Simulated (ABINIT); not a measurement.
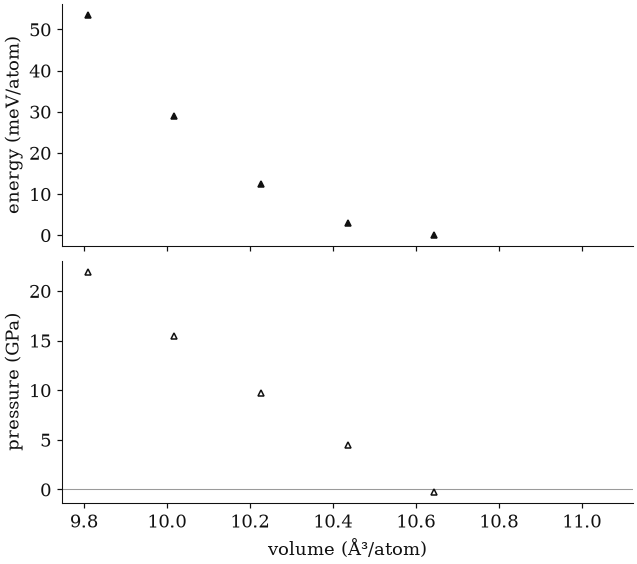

The picture above shows the energy and pressure against volume for TiO₂, space group P4_2/mnm (No. 136).

Structure:
```xyz
6
Lattice="4.5998 0.0000 0.0000 0.0000 4.5998 0.0000 0.0000 0.0000 2.9592" Properties=species:S:1:pos:R:3 pbc="T T T"
Ti    0.0000    0.0000    1.4796
Ti    2.2999    2.2999    0.0000
O     1.3998    1.3998    1.4796
O     0.9001    3.6997    0.0000
O     3.6997    0.9001    0.0000
O     3.2000    3.2000    1.4796
```

Calculation (ABINIT 10.8.3): plane-wave DFT, no spin polarisation; energies at scaled volumes of the given cell, shape and fractions fixed, counted from the fit's minimum, third-order Birch-Murnaghan fit. Level: PBE.

k mesh 6×6×9; occupations Fermi–Dirac; smearing width 0.05 eV; potentials JTH PAW PBE v2.0; wave cutoff 625.9 eV; program settings ecut fine grid 1224.51 eV.

The points at volume 10.85 Å³/atom and 11.06 Å³/atom are left out of the plot. What values does the calculation give there?

```
volume (Å³/atom)  energy (meV/atom)  pressure (GPa)
           10.85               2.91           -4.49
           11.06              11.05           -8.31
```

Limits of the calculation: pressures at fixed basis lie under the slope of the energies; shape and atomic fractions are frozen while scaling, which makes layered, chain and framework solids too stiff.

A run of the PBE equation of state behind this (6 atoms in its input) took 19 min on one thread of AMD EPYC 7R43 (Zen 3). The command was `abinit run.abi > log 2>&1`. The host was shared, so the time is rough.
